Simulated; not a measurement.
# Bands of TiSe₂ along high-symmetry lines

A single layer of TiSe₂ with a hexagonal cell, 3.1 Å from its lowest to its highest nuclei, with a = 3.536 Å in the plane. The plot shows bands taken from an LDA calculation by the program (a plane-wave cutoff of 420 eV and 18 × 18 × 1 k-points). Zero is the Fermi level.

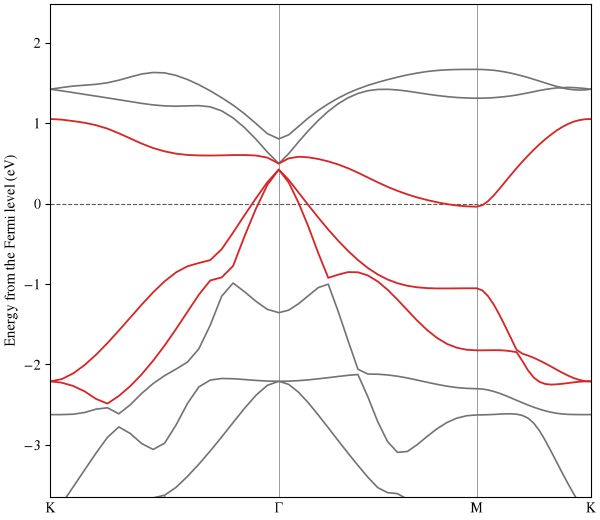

There is no gap: three bands pass through the Fermi level on the path. The lowest of them runs from −2.49 eV between K and Γ (about 25 % of the way from K) to 0.42 eV at Γ. Another, higher up, runs from −2.21 eV at K to 0.42 eV at Γ. Spin–orbit coupling isn't included.

Measured cost: 5.7 s on 4 threads of Arm Neoverse V2, shared host (SCF, bands and DOS, LDA, TiSe2, 3 atoms, k-mesh 18×18×1, cutoff 420 eV).
